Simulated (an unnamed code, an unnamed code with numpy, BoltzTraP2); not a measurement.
## What limits the mobility in SrCl2

Estimate the carrier mobilities of SrCl2 from masses, dielectric constants, phonons and deformation potentials. The cell was relaxed beforehand at this level; its volume lies 7.4 % under that of the starting entry.

Main program and level: unnamed code; DFT LDA, scalar-relativistic, plane waves, PAW.

## (1) The structure

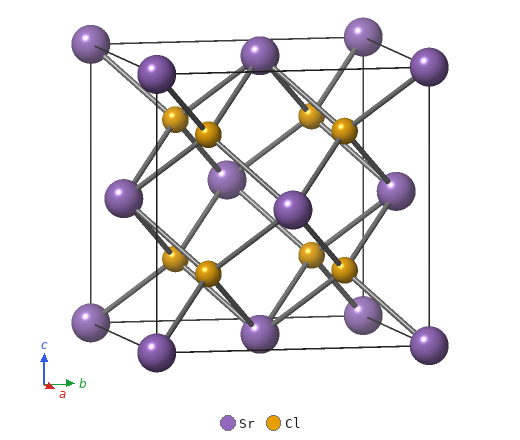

The cell as given, slightly off an axis (strontium purple, chlorine orange). This picture shows the conventional cell, with its axes. Some periodic images of atoms are drawn too.

## (2) Tight relaxation

The runs that follow take small differences, which need a base closer to rest than an ordinary relaxation gives.

Contents of input.yaml:

```yaml
crystal:
  lattice:
    - [0.0, 3.3994186939, 3.3994186939]
    - [3.3994186939, 0.0, 3.3994186939]
    - [3.3994186939, 3.3994186939, 0.0]
  atoms:
    - { symbol: Sr, position: [0.0, 0.0, 0.0] }
    - { symbol: Cl, position: [0.25, 0.25, 0.25] }
    - { symbol: Cl, position: [0.75, 0.75, 0.75] }
kpoints:
  mp_grid: { grid: [6, 6, 6] }
hamiltonian:
  xc: lda
scf:
  occupations: { method: fixed }
output:
  forces: true
  stress: true
  eigenvalues: true
relax:
  adjacent_minimum: "off"
  f_tol: 0.001
  max_steps: 60
  cell: { stress_tol: 0.01 }
```

Started as:

```sh
dft run input.yaml --threads 2 --pin off --max-ram 5120MiB --backend cpu --events-out ev --progress --plain --runs-dir out
```

Numbers of over 12 decimals in the logs are rounded to 6 here.

What it wrote:

```text
Engine: dft, aarch64-unknown-linux-gnu
Pseudopotentials: kind: paw
Pseudopotential: Sr, paw, valence charge 10, recommended cutoff 420 eV (normal), Sr.paw
Pseudopotential: Cl, paw, valence charge 7, recommended cutoff 420 eV (normal), Cl.paw
Functional definition: SPW92
  exchange = slater_x
  correlation = pw_c
Crystal: 3 atoms, lattice volume = 78.568 Å³
Basis set: ecut = 420 eV, 1471 PW (Γ)
[...]
F+E_penalty+E_count = -5540.09453333 eV   max|allowed force component| = 1.899e-17 eV/Å   (the final SCF, on the basis selected at the relaxed cell)
  cell:  # Å, volume = 78.6200 Å³
    - [0, 3.400173, 3.400173]
    - [3.400173, 0, 3.400173]
    - [3.400173, 3.400173, 0]
  atoms:
    - { symbol: Sr, position: [0, 0, 0] }
    - { symbol: Cl, position: [0.250000, 0.250000, 0.250000] }
    - { symbol: Cl, position: [0.75, 0.75, 0.75] }
[key lines of the parts left out:]
SCF converged after 4 iterations
Free energy (F): -5540.094533 eV
Fermi energy:    3.621742 eV
P = ⅓ Tr σ = -0.0037 GPa (-0.037 kbar)
```

Elapsed: 4.1 s, on 2 threads of Arm Neoverse N1, shared host; peak memory 0.3 GiB; 7.7 s of CPU time.

Little changed from the start: no atom moved by 0.005 Å and no cell edge by 0.1 %.

Numbers from this step:

```yaml
free_energy: -5540.0945 eV
pressure: -0.003666 GPa
energy_per_atom: -1846.6982 eV
volume_per_atom: 26.21 Å³
vbm_k: 0, -0.5, -0.5
cbm_k: 0, -0.5, -0.5
gap_on_the_ground_state_mesh: 5.101 eV
direct_gap_on_the_ground_state_mesh: 5.101 eV
```

## (3) Effective masses

Central differences along 13 directions give the curvature at each extremum. Two step lengths are used, which the caption names.

Contents of input.yaml:

```yaml
crystal:
  lattice:
    - [0.0, 3.4001734413, 3.4001734413]
    - [3.4001734413, 0.0, 3.4001734413]
    - [3.4001734413, 3.4001734413, 0.0]
  atoms:
    - { symbol: Sr, position: [0.0, 0.0, 0.0] }
    - { symbol: Cl, position: [0.25, 0.25, 0.25] }
    - { symbol: Cl, position: [0.75, 0.75, 0.75] }
kpoints:
  mp_grid: { grid: [6, 6, 6] }
hamiltonian:
  xc: lda
scf:
  occupations: { method: gaussian, width: 0.01 }
  n_extra_bands: 9
output:
  eigenvalues: true
  eigenstates:
    kpoints:
      - [0.0, -0.5, -0.5]
      - [0.0, -0.495670765, -0.495670765]
      - [0.004329235, -0.5, -0.495670765]
      - [0.004329235, -0.495670765, -0.5]
      - [0.003061232, -0.496938768, -0.493877537]
      - [-0.003061232, -0.496938768, -0.5]
      - [0.003061232, -0.493877537, -0.496938768]
      - [-0.003061232, -0.5, -0.496938768]
      [... 151 more points cut here ...]
checkpoint:
  read: start.run
  write: ck
  compress: false
  write_wavefunctions: false
  write_every: 100000
```

What it wrote:

```text
[...]
Crystal: 3 atoms, lattice volume = 78.620 Å³
Basis set: ecut = 420 eV, 1471 PW (Γ)
Bands: 21, of which v1, the nominal top of the filled ones, is band 12 counted from 1 (11 counted from 0)
Symmetry: 48 space group operations
[...]
k-points: 16 of 216
[...]
--- Band table (eV; the first three rows and the last of 16) ---
  k-point 0: bands = [... 8 lower, 1.1556, 3.2457, 3.2457, 3.2457, 8.7952, 9.3991, 9.3991, 12.3780, ... 5 higher]
  k-point 1: bands = [... 8 lower, 1.3848, 2.8788, 3.0673, 3.0673, 9.4340, 9.6564, 9.6564, 11.4742, ... 5 higher]
  k-point 2: bands = [... 8 lower, 1.8168, 2.2728, 2.6901, 2.6901, 10.0350, 10.0350, 10.2509, 11.6829, ... 5 higher]
  k-point 15: bands = [... 8 lower, 1.8631, 2.6644, 3.2143, 3.5385, 9.2473, 10.7031, 10.7496, 11.0323, ... 5 higher]
[key lines of the parts left out:]
SCF converged after 2 iterations
Free energy (F): -5540.094533 eV
Fermi energy:    6.172216 eV
```

The job ended after 9.9 s (2 threads; peak memory 0.36 GiB; 19 s of CPU time).

Numbers from this step:

| Quantity | Value |
| --- | --- |
| gap | 5.101 eV |
| least direct gap at the extrema | 5.101 eV |

Principal masses from central differences at 0.008 and 0.03 1/Å; none where several bands meet, where no mass tensor could be fitted or where the gap at the point is too small for a parabola. Band extrema:

| band | point | k1 | k2 | k3 | valleys in the zone | degeneracy | E - E_VBM (eV) | direct gap there (eV) | m1 (m_e) | m2 (m_e) | m3 (m_e) | DOS mass of one valley (m_e) | conductivity mass (m_e) | non-parabolicity (1/eV) |
| --- | --- | --- | --- | --- | --- | --- | --- | --- | --- | --- | --- | --- | --- | --- |
| conduction | X | 0 | -0.5 | -0.5 | 3 | 1 | 5.101 | 5.101 | 0.594 | 0.594 | 0.916 | 0.686 | 0.673 | - |
| conduction | Γ | 0 | 0 | 0 | 1 | 1 | 5.173 | 5.55 | 0.363 | 0.363 | 0.363 | 0.363 | 0.363 | - |
| valence | X | 0 | -0.5 | -0.5 | 3 | 1 | 0 | 5.101 | 0.382 | 3.47 | 3.47 | 1.66 | 0.94 | - |

The refined gap is 5.101 eV, within a few meV of the value on the ground-state mesh.

## (4) Deformation potentials

Levels of different cells share no zero. Differences between bands need none; single edges are taken against the potential at the nuclei and a deep semicore band.

This step: DFT LDA, scalar-relativistic, plane waves, PAW (unnamed code with numpy post-processing).

This step gave:

```
bulk modulus                            : 44.1 GPa
conduction volume potential             : 3.732 eV, from the deepest semicore band
valence volume potential                : 2.841 eV, from the deepest semicore band
C11                                     : 81.8 GPa
C12                                     : 25.2 GPa
C44                                     : 11.6 GPa
Ξu of the X valleys                     : -0.167 eV, Herring-Vogt Xi_u of that conduction valley
volume deformation potential of the gap : 0.891 eV, dE_gap/dlnV
pressure coefficient of the gap         : -20.2 meV/GPa
```

Central differences at +-0.005; hydro per unit volume strain; trig: xy = yz = xz; mean over a degenerate set; potential at the nuclei: smooth potential under a Gaussian of 0.2 Å, mean over atoms; neither reference gives absolute potentials. Deformation, by row:

| strain | band | point | kx (Å⁻¹) | ky (Å⁻¹) | kz (Å⁻¹) | dE/d(strain), from the electrostatic potential at the nuclei (eV) | the same from the deepest semicore band (eV) | lowest branch less the mean (eV) | highest branch less the mean (eV) |
| --- | --- | --- | --- | --- | --- | --- | --- | --- | --- |
| hydro | conduction | X | -0.924 | 0 | 0 | 1.289 | 3.732 | - | - |
| hydro | conduction | Γ | 0 | 0 | 0 | -3.492 | -1.049 | - | - |
| hydro | valence | X | -0.924 | 0 | 0 | 0.398 | 2.841 | - | - |
| zz | conduction | X | -0.924 | 0 | 0 | 1.347 | 3.787 | - | - |
| zz | conduction | X | 0 | 0 | -0.924 | 1.18 | 3.62 | - | - |
| zz | conduction | Γ | 0 | 0 | 0 | -3.483 | -1.043 | - | - |
| zz | valence | X | -0.924 | 0 | 0 | 2.624 | 5.064 | - | - |
| zz | valence | X | 0 | 0 | -0.924 | -4.048 | -1.608 | - | - |
| trig | conduction | X | -0.924 | 0 | 0 | -0.014 | -0.017 | - | - |
| trig | conduction | Γ | 0 | 0 | 0 | 0.002 | -0.001 | - | - |
| trig | valence | X | -0.924 | 0 | 0 | -0.004 | -0.007 | - | - |

One per cent more volume, by uniform scaling, moves the gap of 5.10 eV by +9 meV.

## (5) Zone-centre phonons and dielectric response

Polar scattering is set by the two dielectric constants and the longitudinal optical modes, which linear response at the zone centre gives.

This step: DFT LDA, scalar-relativistic, plane waves, PAW (unnamed code).

input.yaml, the sections that differ from step 3:

```yaml
scf:
  occupations: { method: fixed }
output:
  eigenvalues: true
phonons:
  method: dfpt
  dielectric: true
  rigid_motions: translations
# crystal, kpoints, hamiltonian: as in step 3
# checkpoint: removed
```

What it wrote:

```text
[...]
Crystal: 3 atoms, lattice volume = 78.620 Å³
Basis set: ecut = 420 eV, 1471 PW (Γ), exchange–correlation on 72×72×72 points (8 copies of the dense FFT grid, shifted against one another)
Bands: 16, of which v1, the nominal top of the filled ones, is band 12 counted from 1 (11 counted from 0)
[... 1 set-up line as in the run before ...]
k-points: 46 of 216 (irreducible under 4 space group operations, time reversal used)
[...]
optical modes at Γ + LO–TO along q̂ = [1.0000, 0.0000, 0.0000]:
      ω (cm⁻¹)  modes    IR ((D/Å)²/amu)
[...]
optical modes at Γ + LO–TO along q̂ = [0.0000, 1.0000, 0.0000]:
      ω (cm⁻¹)  modes    IR ((D/Å)²/amu)
[...]
236.00      1             3.6438
  optical modes at Γ + LO–TO along q̂ = [0.0000, 0.0000, 1.0000]:
      ω (cm⁻¹)  modes    IR ((D/Å)²/amu)
        155.21      2             7.2876
        191.41      3             0.0000
        236.00      1             3.6438
[key lines of the parts left out:]
SCF converged after 7 iterations
Free energy (F): -5540.094534 eV
Fermi energy:    3.621744 eV
```

The job ended after 27 s (2 threads; peak memory 0.49 GiB).

Numbers from this step:

| Quantity | Value |
| --- | --- |
| VBM k | -0.5, 0, -0.5 |
| point group | m-3m |

ε∞:

```
3.13 0.00 0.00
0.00 3.13 0.00
0.00 0.00 3.13
```

ε₀ (ions relaxed, fixed cell):

```
7.23 0.00 0.00
0.00 7.23 0.00
0.00 0.00 7.23
```

Born charge (rows field, columns displacement) (e), principal values of the symmetric part by kind of site:

| atom | atoms with these values | low | middle | high | mean |
| --- | --- | --- | --- | --- | --- |
| Sr1 | 1 | 2.49 | 2.49 | 2.49 | 2.49 |
| Cl2 | 2 | -1.24 | -1.24 | -1.24 | -1.24 |

In full for Sr1:

```
2.49 0.00 0.00
0.00 2.49 0.00
0.00 0.00 2.49
```

Transverse modes. Lines of the infrared spectrum (strongest = 100):

| position (cm⁻¹) | label | IR intensity ((D/A)^2/amu), degenerate modes summed, relative |
| --- | --- | --- |
| 155 | T1u | 100 |
| 191 | T2g | 0.0 |

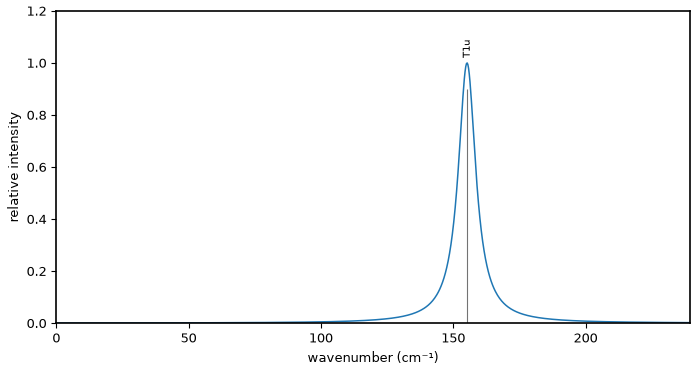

The infrared spectrum, broadened with Lorentzians of width 8 cm⁻¹; bars mark the lines.

No LO-TO term; unit eigenvectors of the mass-weighted matrix. The modes at Γ (shares of kinetic energy by element, %):

| mode | frequency (cm⁻¹) | symmetry | Sr % | Cl % |
| --- | --- | --- | --- | --- |
| 1 | 0.0 | T1u | 55 | 45 |
| 2 | 0.0 | T1u | 55 | 45 |
| 3 | 0.0 | T1u | 55 | 45 |
| 4 | 155.2 | T1u | 45 | 55 |
| 5 | 155.2 | T1u | 45 | 55 |
| 6 | 155.2 | T1u | 45 | 55 |
| 7 | 191.4 | T2g | 0 | 100 |
| 8 | 191.4 | T2g | 0 | 100 |
| 9 | 191.4 | T2g | 0 | 100 |

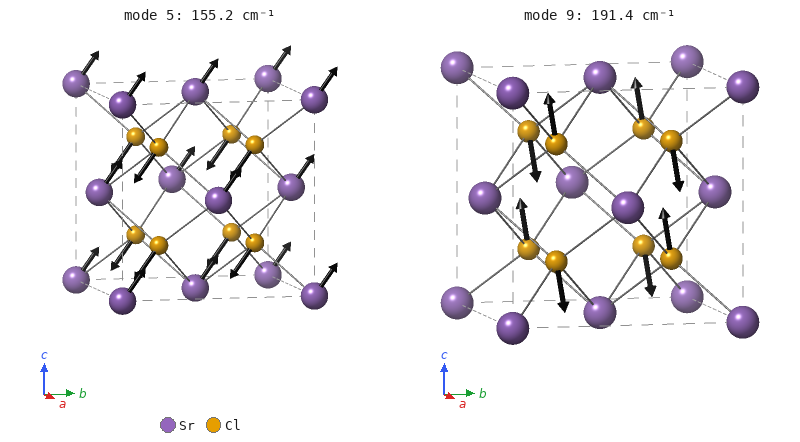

Displacement patterns of modes 5 and 9 at Γ; arrows are exaggerated. Some periodic images of atoms are drawn too.

The ions raise the dielectric constant from 3.13 to 7.23, as means over the axes. At Γ itself the modes leave out the LO-TO term; with it the longitudinal polar modes lie above their transverse partners.

## (6) Polaron and mobility models

The masses and dielectric data now enter closed formulas: Feynman's polaron for polar coupling.

This step: DFT LDA, scalar-relativistic, plane waves, PAW (unnamed code with numpy post-processing).

Isotropic Froehlich model, one effective LO mode; binding, v, w, mass and radius near 0 K, while the mobility takes v and w at 300 K. Polarons, by row:

| carrier | Froehlich alpha | alpha hw (meV) | Feynman binding energy (meV) | v | w | model mass v²/w² (band masses) | radius (Å) | Hellwarth mobility at 300 K (cm²/Vs) |
| --- | --- | --- | --- | --- | --- | --- | --- | --- |
| electron | 3.24 | 94.8 | 100 | 3.43 | 2.46 | 1.95 | 18.4 | 8.77 |
| hole | 5.05 | 148 | 162 | 4.05 | 2.07 | 3.84 | 8.85 | 2.49 |

Polar modes alone. Table of electron mobility, Hellwarth polaron by temperature:

| temperature (K) | electron mobility, Hellwarth polaron (cm²/Vs) |
| --- | --- |
| 100 | 44.4 |
| 150 | 18.8 |
| 200 | 12.6 |
| 300 | 8.77 |
| 400 | 7.36 |
| 500 | 6.6 |
| 700 | 5.73 |

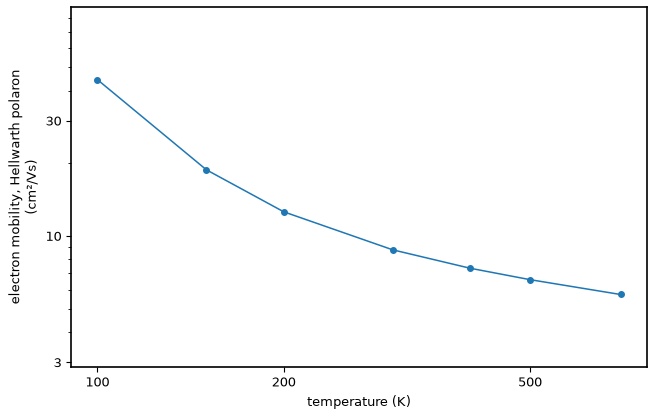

Electron mobility, Hellwarth polaron against temperature.

Polar modes alone. Table of hole mobility, Hellwarth polaron by temperature:

| temperature (K) | hole mobility, Hellwarth polaron (cm²/Vs) |
| --- | --- |
| 100 | 12.3 |
| 150 | 5.02 |
| 200 | 3.39 |
| 300 | 2.49 |
| 400 | 2.22 |
| 500 | 2.09 |
| 700 | 1.94 |

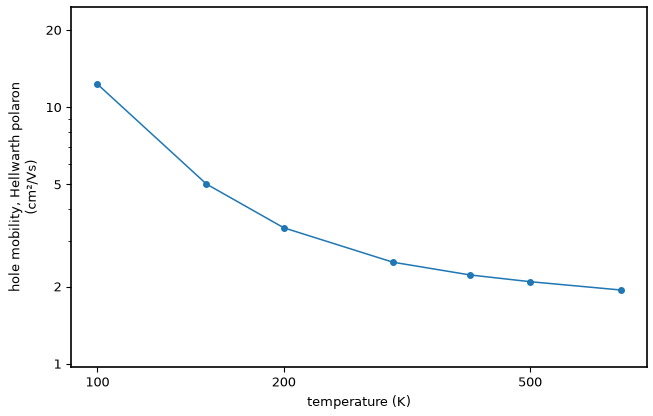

Hole mobility, Hellwarth polaron against temperature.

Formulas: α = (e²/4πε₀ħ)(1/ε∞ − 1/ε₀)√(m/2ħω) with the density-of-states mass of one valley; Feynman's variational v and w at temperature (Ōsaka), with Hellwarth's mobility on the conductivity mass; acoustic rate ∝ D² kT g(E)/C; Brooks–Herring impurities; elastic rates added at each energy, and the polar term solved with its in-scattering on Rode's ladder of energies E ± ħω; hydrogenic level 13.6 eV · m/ε₀² on the conductivity mass.

The models took:

| Quantity | Value |
| --- | --- |
| masses from | DFT LDA, scalar-relativistic, plane waves, PAW  |
| coupling from | DFT LDA, scalar-relativistic, plane waves, PAW  |
| ε∞ | 3.128  |
| ε static | 7.231  |
| LO energy | 29.26 meV, effective (Hellwarth-Biaggio B) |
| longitudinal modulus | 68.5 GPa |
| potential reference | deepest semicore band  |
| electron DOS mass | 0.686 m_e, one valley and band |
| electron conductivity mass | 0.673 m_e |
| electron valleys or bands | 3  |
| hole DOS mass | 1.66 m_e, one valley and band |
| hole conductivity mass | 0.94 m_e |
| hole valleys or bands | 3  |

## (7) Summary of results

| Property | Result |
| --- | --- |
| electron polaron | α = 3.24, binding 100 meV, Hellwarth mobility (polar modes) 8.77 cm²/Vs at 300 K |
| hole polaron | α = 5.05, binding 162 meV, Hellwarth mobility (polar modes) 2.49 cm²/Vs at 300 K |

What this shows: Both carriers couple with intermediate strength, and form large polarons of raised mass. No relaxation-time mobility is given for the electron: its polar coupling is too strong for a scattering picture. No relaxation-time mobility is given for the hole: its polar coupling is too strong for a scattering picture. The continuum model cannot tell whether a carrier traps itself on a few atoms, as holes do in many halides and oxides. These are closed-form models on parabolic, isotropic bands, good for trends. They leave out intervalley, optical deformation and piezoelectric scattering, so where polar coupling is weak the mobilities can be several times too high, for holes up to ten times. The order of the valleys is fragile: by their volume potentials in LDA the Γ valley drops below the X valley at a volume change of about +1.5 %, while the starting entry lies at +8.0 %, beyond that point. Semilocal functionals usually give gaps that are too small, and light masses that are too light along with them. Spin–orbit coupling is left out, which can shift and split bands of the heavier elements.

[Launcher and loader lines and one remark on files are left out of these logs.]

[Logs are printed without paths, hosts, clocks, repeated set-up lines and the standing remarks that a program may print on its own settings, such as how far it seeks lower states.]

[Hosts, paths, dates, database ids (printed as entryN), source tags and the programs' standing remarks are cut or masked in the printed files.]
